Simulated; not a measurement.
# C$_{20}$Cl: single-point calculation (part 1 of 3)

The run: single-point calculation of C$_{20}$Cl (slab, 21 atoms in the cell). Method and program: DFT, PBE, plane waves, PAW, PAW set soft_1, spin-polarised.

The structure derives from an entry of the Crystallography Open Database. Figures and captions count atoms from 1; the log counts them from 0 in places.

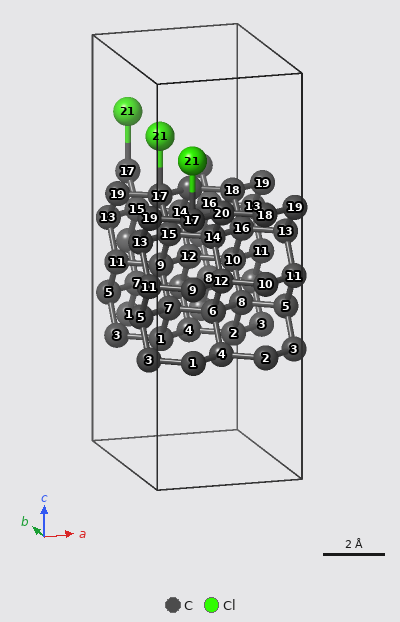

Fig. 1: The structure as given in the input (ball-and-stick view of the 1 × 2 repeat of the cell, with the vacuum cut short, seen slightly off an axis; atoms are numbered from 1 in the order of the input). Near neighbours in the crystal (not all of them lie inside the picture): C has 3 C at 1.44 to 1.55 Å; C has 4 C at 1.48 to 1.60 Å; C has 3 C at 1.44 to 1.48 Å and 1 Cl at 2.03 Å; Cl has 1 C at 2.03 Å.

### Results in brief

| quantity | value |
| --- | --- |
| outcome | converged |
| electrons treated | 87 |
| free energy | −6082.3907 eV |
| Fermi energy | 1.044 eV |
| gap on the k-point mesh | 0.44 eV |
| net moment of the cell | 1.00 μB |
| integrated absolute moment | 4.25 μB |
| largest force (length of the vector) | 4.190 eV/Å |
| hardware | 2 threads of Intel Xeon @ 2.50GHz (Skylake/Cascade Lake), 64 GiB of memory available, shared host |
| wall time | 24 s (CPU time 47 s) |
| peak memory | 0.71 GiB |

### Remarks

Settings chosen away from the usual ones: scf.convergence.dr2_threshold set to 0.0001; kpoints.mp_grid.grid set to [2, 4, 1] (from [5, 8, 1]); basis.ecutwfc removed. These settings are looser than, or depart from, a standard set-up, so the numbers are not reference values for this system. The program warns: the SCF threshold is loose for the printed forces; the state was not tested for a lower one.

### Input file
```yaml
crystal:
  lattice:
    - [5.0509324483, 0.0, 0.0]
    - [0.0, 3.5715485855, 0.0]
    - [0.0, 0.0, 20.3790411838]
  atoms:
    - { symbol: C, position: [0.25, 0.0, 0.1962800882] }
    - { symbol: C, position: [0.75, 0.0, 0.1962800882] }
    - { symbol: C, position: [0.0, 0.25, 0.1962800882] }
    - { symbol: C, position: [0.5, 0.25, 0.1962800882] }
    - { symbol: C, position: [0.0, 0.5, 0.2582424298] }
    - { symbol: C, position: [0.5, 0.5, 0.2582424298] }
    - { symbol: C, position: [0.25, 0.75, 0.2582424298] }
    - { symbol: C, position: [0.75, 0.75, 0.2582424298] }
    - { symbol: C, position: [0.25, 0.0024640196, 0.3199149154] }
    - { symbol: C, position: [0.75, 0.0024640196, 0.3199149154] }
    - { symbol: C, position: [0.0, 0.2475359804, 0.3199149154] }
    - { symbol: C, position: [0.5, 0.2475359804, 0.3199149154] }
    - { symbol: C, position: [0.0, 0.5097084332, 0.3835991953] }
    - { symbol: C, position: [0.5, 0.5097084332, 0.3835991953] }
    - { symbol: C, position: [0.25, 0.7402915668, 0.3835991953] }
    - { symbol: C, position: [0.75, 0.7402915668, 0.3835991953] }
    - { symbol: C, position: [0.25, 0.029493191, 0.4356947466] }
    - { symbol: C, position: [0.75, 0.029493191, 0.4356947466] }
    - { symbol: C, position: [0.0, 0.220506809, 0.4356947466] }
    - { symbol: C, position: [0.5, 0.220506809, 0.4356947466] }
    - { symbol: Cl, position: [0.25, 0.029493191, 0.5354944904], spin: 1.0 }
kpoints:
  mp_grid: { grid: [2, 4, 1] }
hamiltonian:
  xc: pbe
  pseudopotentials: { kind: paw, paw: { folder: soft_1 } }
scf:
  occupations: { method: gaussian, width: 0.05 }
  convergence: { dr2_threshold: 0.0001 }
output:
  forces: true
  eigenvalues: true
magnetization:
  spin_polarized: true
efield:
  axis: 3
  dipole_correction: true
  ramp_width: 0.04
```

Command:
```bash
dft run input.yaml --threads 2 --pin off --max-ram 6144MiB --backend cpu --events-out ev --progress --plain --runs-dir out
```

### Log
```
Warning: scf.convergence.dr2_threshold = 1e-4 eV is looser than this run's default, which is 1e-7 eV or tighter. The error in the forces grows as the threshold's square root, so leave the key out unless less accurate forces are enough
Engine: dft, x86_64-unknown-linux-gnu
Pseudopotentials: kind: paw
Pseudopotential: C, paw, valence charge 4, recommended cutoff 420 eV (normal), [file]
Pseudopotential: Cl, paw, valence charge 7, recommended cutoff 420 eV (normal), [file]
Functional definition: PBE
  parameter kappa = 0.804
  parameter beta = 0.06672455060314922
  exchange = pbe_x(kappa = kappa, mu = beta*pi^2/3)
  correlation = pbe_c(beta = beta)
Crystal: 21 atoms, lattice volume = 367.631 Å³
Basis set: ecut = 420 eV, 7175 PW (Γ), exchange–correlation on 72×48×288 points (8 copies of the dense FFT grid, shifted against one another)
Bands: 65, of which v1, the nominal top of the filled ones, is band 44 counted from 1 (43 counted from 0)
Symmetry: 2 space group operations
k-points: 6 of 8 (time reversal used)
Non-local potential: C, projectors of the file, l = 0: 2, l = 1: 2, l = 2: 1
Non-local potential: Cl, projectors of the file, l = 0: 2, l = 1: 2, l = 2: 1
PAW form: soft (Blöchl's): semilocal exchange-correlation on the pseudo side does not see the compensation charge
PAW one-centre angular grid: C, 110 points (default); XC on 64 Gauss nodes
PAW one-centre angular grid: Cl, 110 points (default); XC on 64 Gauss nodes
Initial density: superposition of atomic densities (neutral atoms: chi_scale 0, normalization atom)
Starting moments: Σ|m| = 1 μB on 1 of 21 sites
Initial wavefunctions: pseudopotential atomic-orbital guess
Functional: x = pbe(κ = 0.804, μ = 0.2195149727645171), c = pbe(β = 0.06672455060314922)
```
